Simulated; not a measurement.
**AlAsH6O3: single points with varied inputs**

How do the results and run time of AlAsH6O3 respond when the settings are drawn wide?

Computed with an electronic-structure code, Gaussian basis. Level: the settings change from run to run.

**1. The molecule**

An earlier PBE0-D4 in a triple-zeta def2 set relaxation fixed the geometry.

SMILES `[OH][Al-]([OH])([OH])[AsH3+]`, 11 atoms, charge 0, spin multiplicity 1.

Atoms are counted from 1 here; the program's logs count them from 0.

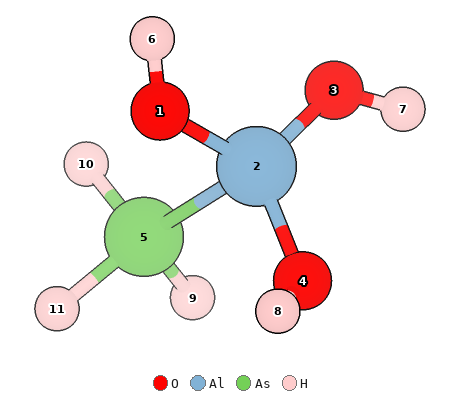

The structure; oxygen red, aluminium light blue, arsenic green, hydrogen pink; atoms are numbered from 1 in the order of the file.

Coordinates:

```csv
atom,x (Å),y (Å),z (Å)
O1,-1.9830,-0.1831,0.5643
Al2,-0.3312,-0.5991,0.7047
O3,0.5701,0.0690,1.9942
O4,0.1990,-2.0717,0.0181
As5,0.5839,1.0127,-1.2068
H6,-2.4072,0.3653,1.2217
H7,1.3199,-0.3964,2.3603
H8,-0.4218,-2.6748,-0.3865
H9,2.0524,1.0244,-1.5508
H10,0.4154,2.5062,-1.0800
H11,0.0676,0.8905,-2.6187
```

**2. wB97X/x2c-TZVPPall**

This run has multiplicity 3, density fitting with cc-pVTZ-jkfit.

Input file in.yaml:

```yaml
crystal:
  periodic: [false, false, false]
  atoms:
    - {symbol: O, position_ang: [-1.982979, -0.183111, 0.564297]}
    - {symbol: Al, position_ang: [-0.331157, -0.599093, 0.704685]}
    - {symbol: O, position_ang: [0.570063, 0.068989, 1.994242]}
    - {symbol: O, position_ang: [0.199008, -2.071689, 0.018148]}
    - {symbol: As, position_ang: [0.583944, 1.012714, -1.206760]}
    - {symbol: H, position_ang: [-2.407191, 0.365321, 1.221719]}
    - {symbol: H, position_ang: [1.319929, -0.396426, 2.360282]}
    - {symbol: H, position_ang: [-0.421780, -2.674814, -0.386513]}
    - {symbol: H, position_ang: [2.052435, 1.024385, -1.550802]}
    - {symbol: H, position_ang: [0.415400, 2.506176, -1.080022]}
    - {symbol: H, position_ang: [0.067627, 0.890550, -2.618676]}
basis:
  gaussian: {orbitals: x2c-TZVPPall, fitting: {mean_field: cc-pVTZ-jkfit}}
magnetization: {spin_polarized: true, initial_magnetization: 2}
hamiltonian: {xc: {name: wB97X}}
```

Command:

```sh
$ dft run in.yaml --threads 8 --pin off --events-out ev --progress --plain --max-ram 20889MiB
```

Standard output:

```text
Functional definition: wB97X
  name "wB97X"
  cite "Chai & Head-Gordon, J. Chem. Phys. 128, 084106 (2008) doi:10.1063/1.2834918"
  cite "Becke, J. Chem. Phys. 107, 8554 (1997) doi:10.1063/1.475007"
  parameter omega = 0.3/bohr
  parameter cx = 0.157706
  parameter cx1 = 0.726479
  parameter cx2 = 1.04760
  parameter cx3 = -5.70635
  parameter cx4 = 13.2794
  parameter css1 = -4.33879
  parameter css2 = 18.2308
  parameter css3 = -31.7430
  parameter css4 = 17.2901
  parameter cos1 = 2.37031
  parameter cos2 = -11.3995
  parameter cos3 = 6.58405
  parameter cos4 = -3.78132
  # The coefficients of nought are those of the uniform gas.
  exchange = spin_sum(e_x_unif_sr(omega)*poly(b97_u_x, 1 - cx, cx1, cx2, cx3, cx4)) + cx*exact_x_sr(omega)
      + exact_x_lr(omega)
  correlation = spin_sum(e_c_pw_same_spin*poly(b97_u_same, 1, css1, css2, css3, css4))
      + integral(e_c_pw_opposite_spin*poly(b97_u_opposite, 1, cos1, cos2, cos3, cos4))
745 factors; integrals over basis functions are off by at most 8.0e-1 eV
745 factors; integrals over basis functions are off by at most 4.1e-7 eV
mean field evaluation 1: about -74355.2256 eV, gradient 6.7e1 eV
mean field evaluation 2: about -74331.3221 eV, gradient 1.0e2 eV
mean field evaluation 4: about -74371.5613 eV, gradient 4.3e0 eV
mean field evaluation 8: about -74371.7795 eV, gradient 4.6e-1 eV
mean field evaluation 16: about -74371.8085 eV, gradient 4.3e-2 eV
mean field evaluation 32: about -74372.3809 eV, gradient 2.3e-3 eV
mean field evaluation 64: about -74372.3814 eV, gradient 1.1e-3 eV
mean field -74372.38140599 eV, -2733.1346052595 hartree, gradient 6.6e-6 eV, S^2 2.008024; 8 other end points of the search recorded, 0 dependent functions left out
reference -74372.38137124 eV, -2733.1346039824 hartree; 39, 37 occupied and 228, 230 virtual orbitals, 745 factors
Total energy: -74372.38137124 eV, -2733.1346039824 hartree
Relativity: scalar
```

Run time: 4.1 min. Hardware: 8 threads of AMD EPYC, shared host; peak memory 1.4 GiB.

⟨S²⟩ 2.008.

**3. HF/def2-TZVPP**

Options: charge +1, multiplicity 2, atoms shaken by 0.08 Å, finite nuclei, a point charge of 2.00 e beside it, high accuracy.

Input file in.yaml:

```yaml
crystal:
  periodic: [false, false, false]
  atoms:
    - {symbol: O, position_ang: [-1.896218, -0.214437, 0.580933]}
    - {symbol: Al, position_ang: [-0.361676, -0.690094, 0.719847]}
    - {symbol: O, position_ang: [0.670664, 0.065439, 2.061745]}
    - {symbol: O, position_ang: [0.281572, -1.952237, 0.020479]}
    - {symbol: As, position_ang: [0.754741, 0.737546, -1.105611]}
    - {symbol: H, position_ang: [-2.552145, 0.377496, 1.139117]}
    - {symbol: H, position_ang: [1.266994, -0.461993, 2.399355]}
    - {symbol: H, position_ang: [-0.471196, -2.515383, -0.414255]}
    - {symbol: H, position_ang: [2.109126, 1.113187, -1.499329]}
    - {symbol: H, position_ang: [0.453950, 2.462896, -1.041050]}
    - {symbol: H, position_ang: [0.101787, 0.950662, -2.633621]}
basis:
  gaussian: {orbitals: def2-TZVPP, nuclear_model: gaussian, point_charges: [{charge: 2.00, position_ang: [5.954, 0.184, -0.187]}]}
total_charge: 1
magnetization: {spin_polarized: true, initial_magnetization: 1}
hamiltonian: {xc: {name: HF}}
accuracy: high
output: {forces: true}
```

The command is unchanged.

Standard output, shortened:

```text
Functional definition: HF
  name "HF"
  cite "Fock, Z. Phys. 61, 126 (1930) doi:10.1007/BF01340294"
  parent pbe
[...]
4591 factors; integrals over basis functions are off by at most 3.4e-8 eV
[...]
mean field -73576.65345936 eV, -2703.8921425847 hartree, gradient 3.1e-8 eV, S^2 0.758379; 2 other end points of the search recorded, 0 dependent functions left out
[...]
reference -73576.65345936 eV, -2703.8921425847 hartree; 38, 37 occupied and 229, 230 virtual orbitals, 4591 factors
Total energy: -73576.65345936 eV, -2703.8921425847 hartree
Atom 0 at    -1.896218    -0.214437     0.580933 Å, force    -3.522912     3.150103     3.030294 eV/Å
Atom 1 at    -0.361676    -0.690094     0.719847 Å, force    -2.108780     2.164922     0.080695 eV/Å
Atom 2 at     0.670664     0.065439     2.061745 Å, force    -4.348813     4.291240    -2.148512 eV/Å
Atom 3 at     0.281572    -1.952237     0.020479 Å, force    -1.610371    -5.268483    -2.539486 eV/Å
Atom 4 at     0.754741     0.737546    -1.105611 Å, force    -2.413369     5.703051    -3.189305 eV/Å
Atom 5 at    -2.552145     0.377496     1.139117 Å, force     2.690416    -2.697400    -2.603503 eV/Å
Atom 6 at     1.266994    -0.461993     2.399355 Å, force     4.975298    -4.254188     3.343507 eV/Å
Atom 7 at    -0.471196    -2.515383    -0.414255 Å, force     3.150747     1.445976     1.507376 eV/Å
Atom 8 at     2.109126     1.113187    -1.499329 Å, force     1.253304    -0.444240    -0.136360 eV/Å
Atom 9 at     0.453950     2.462896    -1.041050 Å, force     0.383071    -2.892549     0.556415 eV/Å
Atom 10 at     0.101787     0.950662    -2.633621 Å, force     0.920531    -1.203249     2.274776 eV/Å
Dipole moment:    -0.332030    -0.032407     0.993576 e Å
```

Run time: 3.4 min. Hardware: 8 threads of AMD EPYC, shared host; peak memory 2.4 GiB.

Largest force 7.351 eV/Å, ⟨S²⟩ 0.758.

**4. revPBE/6-31G***

Options: D4 dispersion, the search for lower states set to light.

Input file in.yaml:

```yaml
crystal:
  periodic: [false, false, false]
  atoms:
    - {symbol: O, position_ang: [-1.982979, -0.183111, 0.564297]}
    - {symbol: Al, position_ang: [-0.331157, -0.599093, 0.704685]}
    - {symbol: O, position_ang: [0.570063, 0.068989, 1.994242]}
    - {symbol: O, position_ang: [0.199008, -2.071689, 0.018148]}
    - {symbol: As, position_ang: [0.583944, 1.012714, -1.206760]}
    - {symbol: H, position_ang: [-2.407191, 0.365321, 1.221719]}
    - {symbol: H, position_ang: [1.319929, -0.396426, 2.360282]}
    - {symbol: H, position_ang: [-0.421780, -2.674814, -0.386513]}
    - {symbol: H, position_ang: [2.052435, 1.024385, -1.550802]}
    - {symbol: H, position_ang: [0.415400, 2.506176, -1.080022]}
    - {symbol: H, position_ang: [0.067627, 0.890550, -2.618676]}
basis:
  gaussian: {orbitals: "6-31G*"}
hamiltonian: {xc: {name: revPBE}, dispersion: d4}
scf: {lower_state_search: light}
output: {forces: true}
```

Same command.

Standard output, shortened:

```text
Functional definition: revPBE
  name "revPBE"
  cite "Zhang & Yang, Phys. Rev. Lett. 80, 890 (1998) doi:10.1103/PhysRevLett.80.890"
  cite "Perdew, Burke & Ernzerhof, Phys. Rev. Lett. 77, 3865 (1996) doi:10.1103/PhysRevLett.77.3865"
[...]
1260 factors; their error is unknown
[...]
mean field -73664.05083779 eV, -2707.1039370019 hartree, gradient 1.6e-5 eV, S^2 0.000000; 0 other end points of the search recorded, 0 dependent functions left out
[...]
reference -73664.05090436 eV, -2707.1039394483 hartree; 38, 38 occupied and 73, 73 virtual orbitals, 1260 factors
Total energy: -73664.67360423 eV, -2707.1268232464 hartree
Atom 0 at    -1.982979    -0.183111     0.564297 Å, force    -0.486684    -0.279971    -0.754517 eV/Å
Atom 1 at    -0.331157    -0.599093     0.704685 Å, force     0.053123     0.092801    -0.110082 eV/Å
Atom 2 at     0.570063     0.068989     1.994242 Å, force    -0.221279     0.855276     0.325485 eV/Å
Atom 3 at     0.199008    -2.071689     0.018148 Å, force     0.919559    -0.201403    -0.016003 eV/Å
Atom 4 at     0.583944     1.012714    -1.206760 Å, force    -0.262041    -0.462083     0.547285 eV/Å
Atom 5 at    -2.407191     0.365321     1.221719 Å, force    -0.306320     0.491540     0.612334 eV/Å
Atom 6 at     1.319929    -0.396426     2.360282 Å, force     0.652664    -0.462782     0.268343 eV/Å
Atom 7 at    -0.421780    -2.674814    -0.386513 Å, force    -0.601705    -0.480293    -0.345407 eV/Å
Atom 8 at     2.052435     1.024385    -1.550802 Å, force     0.365723     0.042723    -0.129940 eV/Å
Atom 9 at     0.415400     2.506176    -1.080022 Å, force    -0.014308     0.390086    -0.019623 eV/Å
Atom 10 at     0.067627     0.890550    -2.618676 Å, force    -0.098733     0.014106    -0.377875 eV/Å
Dipole moment:     0.181364     0.319492    -0.378319 e Å
```

Wall time 2.5 s (8 threads of AMD EPYC, shared host).

Largest force 0.941 eV/Å, dipole 2.53 D.

**5. SVWN5/pcseg-2**

Set apart from the defaults: charge +1, multiplicity 2, atoms shaken by 0.08 Å, density fitting with cc-pVTZ-jkfit.

Input file in.yaml:

```yaml
crystal:
  periodic: [false, false, false]
  atoms:
    - {symbol: O, position_ang: [-2.025608, -0.235607, 0.660338]}
    - {symbol: Al, position_ang: [-0.386146, -0.675543, 0.691862]}
    - {symbol: O, position_ang: [0.541226, 0.080601, 2.114464]}
    - {symbol: O, position_ang: [0.135200, -2.073605, 0.112745]}
    - {symbol: As, position_ang: [0.534900, 0.900713, -1.210717]}
    - {symbol: H, position_ang: [-2.451241, 0.391156, 1.186554]}
    - {symbol: H, position_ang: [1.326802, -0.346477, 2.369887]}
    - {symbol: H, position_ang: [-0.362433, -2.649565, -0.405522]}
    - {symbol: H, position_ang: [2.076026, 0.999566, -1.690305]}
    - {symbol: H, position_ang: [0.376880, 2.526976, -1.003313]}
    - {symbol: H, position_ang: [0.094022, 0.833237, -2.523717]}
basis:
  gaussian: {orbitals: pcseg-2, fitting: {mean_field: cc-pVTZ-jkfit}}
total_charge: 1
magnetization: {spin_polarized: true, initial_magnetization: 1}
hamiltonian: {xc: {name: SVWN5}}
output: {forces: true}
```

Same command.

Standard output, shortened:

```text
Functional definition: SVWN5
  name "SVWN5"
  cite "Dirac, Proc. Camb. Phil. Soc. 26, 376 (1930) doi:10.1017/S0305004100016108"
  cite "Slater, Phys. Rev. 81, 385 (1951) doi:10.1103/PhysRev.81.385"
  cite "Vosko, Wilk & Nusair, Can. J. Phys. 58, 1200 (1980) doi:10.1139/p80-159"
[...]
745 factors; integrals over basis functions are off by at most 8.3e-1 eV
[...]
mean field -73513.92009910 eV, -2701.5867341170 hartree, gradient 2.3e-5 eV, S^2 0.751478; 8 other end points of the search recorded, 0 dependent functions left out
[...]
reference -73513.92015215 eV, -2701.5867360666 hartree; 38, 37 occupied and 213, 214 virtual orbitals, 745 factors
Total energy: -73513.92015215 eV, -2701.5867360666 hartree
Atom 0 at    -2.025608    -0.235607     0.660338 Å, force     1.615159    -1.640472    -1.924430 eV/Å
Atom 1 at    -0.386146    -0.675543     0.691862 Å, force    -0.260702     2.942732     2.968786 eV/Å
Atom 2 at     0.541226     0.080601     2.114464 Å, force    -2.907287     0.630541    -2.725610 eV/Å
Atom 3 at     0.135200    -2.073605     0.112745 Å, force     2.268244    -0.318758     0.213686 eV/Å
Atom 4 at     0.534900     0.900713    -1.210717 Å, force     2.612023     2.677376     2.258242 eV/Å
Atom 5 at    -2.451241     0.391156     1.186554 Å, force    -1.508066     1.894821     1.663810 eV/Å
Atom 6 at     1.326802    -0.346477     2.369887 Å, force     2.295531    -1.225676     1.001506 eV/Å
Atom 7 at    -0.362433    -2.649565    -0.405522 Å, force    -1.341202    -2.195965    -1.620869 eV/Å
Atom 8 at     2.076026     0.999566    -1.690305 Å, force    -1.209698    -0.439101     0.892599 eV/Å
Atom 9 at     0.376880     2.526976    -1.003313 Å, force    -0.041431    -1.822024     0.027507 eV/Å
Atom 10 at     0.094022     0.833237    -2.523717 Å, force    -1.522571    -0.503475    -2.755228 eV/Å
Dipole moment:     0.157233     0.197401    -0.263922 e Å
```

Run time: 22 s. Hardware: 8 threads of AMD EPYC, shared host; peak memory 0.53 GiB.

Largest force 4.369 eV/Å, ⟨S²⟩ 0.751.

[end of part 1 of 2]
